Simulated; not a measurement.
## Run report: Li₃I₃ (charge +1), single-point calculation

System: Li₃I₃ ((LiI)3 ring), charge +1, multiplicity 2.
Method: UKS PBE0-D4/def2-SVP.

The geometry comes from this level: PBE0-D4/def2-SVP.

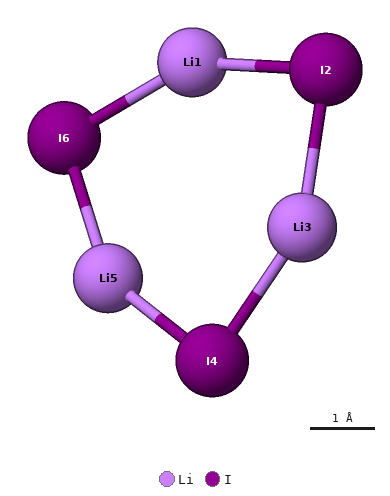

The input geometry (ball-and-stick view, seen at a tilt; atoms are numbered from 1 in the order of the input). Sticks mark near contacts.

Input file
```yaml
crystal:
  periodic: [false, false, false]
  atoms:
    - {symbol: Li, position_ang: [0.960456, 1.799254, -0.539416]}
    - {symbol: I, position_ang: [-1.545160, 2.298404, -0.645578]}
    - {symbol: Li, position_ang: [-2.107038, -0.094010, 0.060602]}
    - {symbol: I, position_ang: [-1.294592, -2.425071, 0.727004]}
    - {symbol: Li, position_ang: [1.146494, -1.705409, 0.478927]}
    - {symbol: I, position_ang: [2.839840, 0.126822, -0.081530]}
basis:
  gaussian: {orbitals: def2-SVP}
total_charge: 1
magnetization: {spin_polarized: true, initial_magnetization: 1}
hamiltonian: {xc: pbe0, dispersion: d4}
output: {orbitals: {seedname: orbitals}}
```

Hardware: 4 threads of Arm Neoverse V1, 23 GiB of memory available, shared host.

Command:
```bash
dft run in.yaml --threads 4 --pin off --events-out ev --progress --plain --max-ram 3916MiB
```

Output
```
Functional definition: PBE0
  name "PBE0"
  cite "Adamo & Barone, J. Chem. Phys. 110, 6158 (1999) doi:10.1063/1.478522"
  cite "Perdew, Burke & Ernzerhof, Phys. Rev. Lett. 77, 3865 (1996) doi:10.1103/PhysRevLett.77.3865"
  parent pbe
  parameter a = 0.25
  parameter kappa = 0.804
  parameter beta = 0.06672455060314922
  exchange = (1 - a)*pbe_x(kappa = kappa, mu = beta*pi^2/3) + a*exact_x
  correlation = pbe_c(beta = beta)
1389 factors; integrals over basis functions are off by at most 1.5e-4 eV
mean field evaluation 1: about -24913.9272 eV, gradient 1.6e1 eV
mean field evaluation 2: about -24912.4579 eV, gradient 1.9e1 eV
mean field evaluation 4: about -24915.2346 eV, gradient 6.3e0 eV
mean field evaluation 8: about -24915.7248 eV, gradient 4.8e-1 eV
mean field evaluation 16: about -24915.7634 eV, gradient 2.0e-3 eV
mean field evaluation 32: about -24915.7370 eV, gradient 1.4e0 eV
mean field evaluation 64: about -24915.7635 eV, gradient 8.5e-5 eV
mean field evaluation 96: about -24915.7277 eV, gradient 1.8e0 eV
mean field evaluation 128: about -24915.6266 eV, gradient 4.2e-1 eV
mean field -24915.76346902 eV, -915.6374189755 hartree, gradient 6.9e-6 eV, S^2 0.752571; 20 other end points of the search recorded, 0 dependent functions left out
reference -24915.76351691 eV, -915.6374207353 hartree; 42, 41 occupied and 63, 64 virtual orbitals, 1389 factors
Total energy: -24915.92551819 eV, -915.6433741724 hartree
```

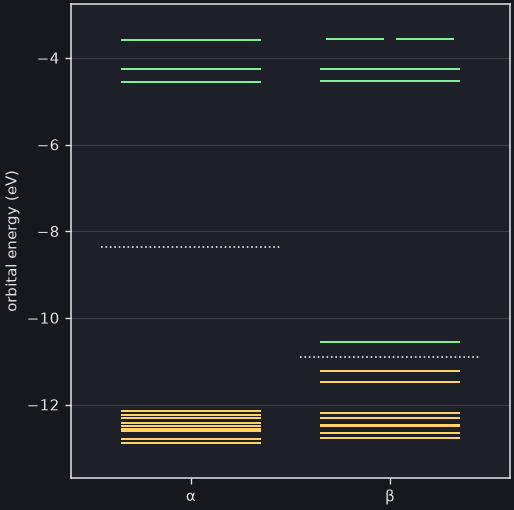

Orbital energies near the frontier for α and β spins; the dotted line parts filled from empty levels, and levels within 0.02 eV of each other stand side by side. α: highest filled −12.15 eV, lowest empty −4.56 eV, 7.59 eV apart; β: highest filled −11.23 eV, lowest empty −10.56 eV, 0.67 eV apart.

Results in brief

| quantity | value |
| --- | --- |
| outcome | converged |
| total energy | −24915.9255 eV |
| mean-field energy | −24915.7635 eV |
| dispersion energy | −0.1620 eV |
| ⟨S²⟩ | 0.753 |
| SCF solution under orbital rotations | stable |
| HOMO (either spin) | −11.23 eV |
| LUMO (either spin) | −10.56 eV |
| wall time | 30 s (CPU time 1.9 min) |
| peak memory | 0.66 GiB |
